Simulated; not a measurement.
**A point defect in GaN: densities and their changes**

Supercell: a = 9.56 Å, b = 9.56 Å, c = 9.56 Å, α = 60.00°, β = 60.00°, γ = 60.00°.

Level of theory: DFT PBE, scalar-relativistic, plane waves, PAW.

Core electrons are frozen (PAW), so the maps are meaningful between the atoms, not at the nuclei.

### 1. The defect

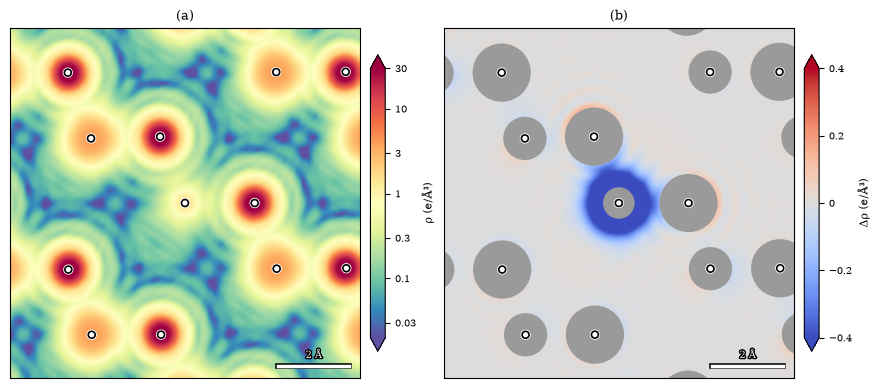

A point defect in GaN, in a 54-site supercell (relaxed): (a) valence pseudo-density and (b) its difference from the perfect crystal, on a plane through the defect site (centre) and two of its neighbours; periodic copies of the defect may show near the edges. Circles mark nuclei; grey discs cover the cores in (b).

Host space group F-43m; k mesh 2×2×2, Gaussian smearing of 0.05 eV; spin-polarised. The host cell comes from a database of computed structures, not from a measurement. The defect started at one place with small seeded moments; other sites and spin states weren't tried.

**Which defect is it: H on a nitrogen site, a nitrogen vacancy or a gallium vacancy?**

H on a nitrogen site: the site holds an atom whose density differs from that of its host twins. Counted by group (filled d shells left out), the cell holds 4 valence electrons fewer than the perfect one, and no moment.

### 2. States near the Fermi level

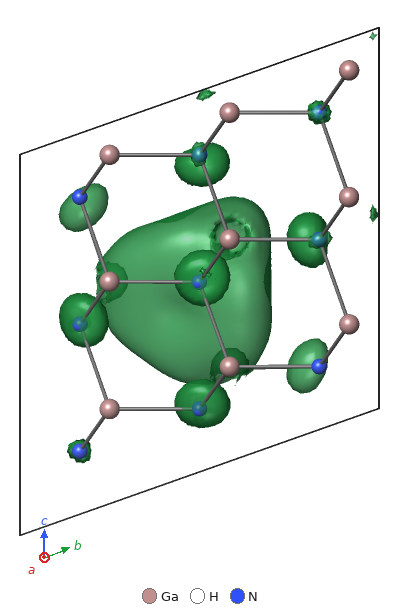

H on a nitrogen site in GaN (54-site supercell, relaxed). Density of the Kohn–Sham states between −0.51 and −0.31 eV from the Fermi level (set midway between the highest filled and lowest empty level), scaled to one electron: green surface at 0.006 1/Å³, in the supercell (defect at the centre) seen along the a axis.

**Is this a localised defect state, and where does it sit?**

The summed density of these states is partly localised: about 60 % of it stands above the even share that like atoms far from the site hold, and about 45 % lies on the five atoms within 2.1 Å of the site, out of 54. The largest shares are on the H atom at the site (10 %) and four Ga atoms 2.0 Å from the site (35 % together).
Shares are sums over atomic cells sized by the Bader volumes.
Projected on a minimal set of atomic orbitals, a measure other than the cells, its character is Ga 4p (35 %), Ga 4s (30 %) and N 2s (20 %).
The window holds 2 spin-orbitals, filled.
The perfect supercell's gap on this k mesh is 1.7 eV (semilocal functionals narrow gaps, and a coarse mesh can miss the band edges).

### 3. Changing the charge

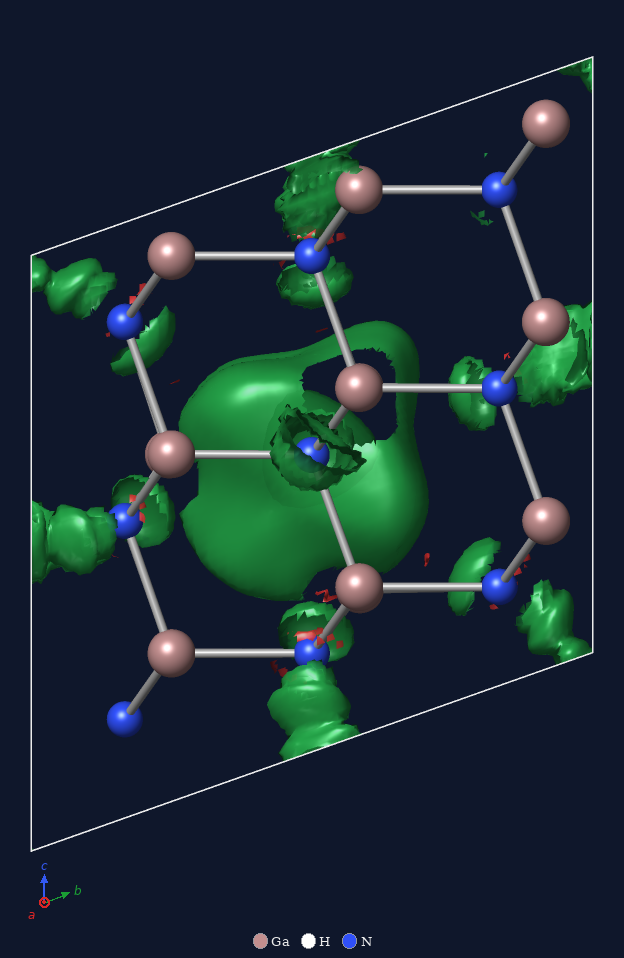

H on a nitrogen site in GaN (54-site supercell, charge −1 at the neutral defect's positions). Change of density from the neutral defect, for each electron added, positive where density is gained: green surfaces at +0.005 and red ones at −0.005 1/Å³, in the supercell (defect at the centre) seen along the a axis (the regions close to the nuclei are left out). Cores are masked to 0.8 Å (Ga), 0.4 Å (H) and 0.6 Å (N).

Host space group F-43m; k mesh 2×2×2, Gaussian smearing of 0.05 eV; spin-polarised; the charge is compensated by a uniform background, with no correction for the cell's size. The host cell comes from a database of computed structures, not from a measurement. The defect started at one place with small seeded moments; other sites and spin states weren't tried.

**Where does the charge come from or go?**

The map is the change of the whole density, so it holds the host's screening as well as the carrier: about 25 % of it stands above the even share that like atoms far from the site hold, and about 25 % lies on the five atoms within 2.1 Å of the site, out of 54. Shares are sums over atomic cells sized by the Bader volumes. The moment goes from 0.0 to 0.5 μB; a value that isn't whole means levels partly filled under the smearing. The charged cell has no gap at its Fermi level and the moment changes by less than the charge: the charge is exchanged largely with partly filled bands or levels, so in this small cell it isn't a clean charge state of the defect, whatever the isolated defect does.

Run times: 2.3 min (neutral defect), 3.8 s (perfect supercell), 88 s (state densities) and 2.6 min (charged defect), on 8 threads of Intel(R) Xeon(R) Platinum 8375C CPU @ 2.90GHz (Ice Lake) (shared host).
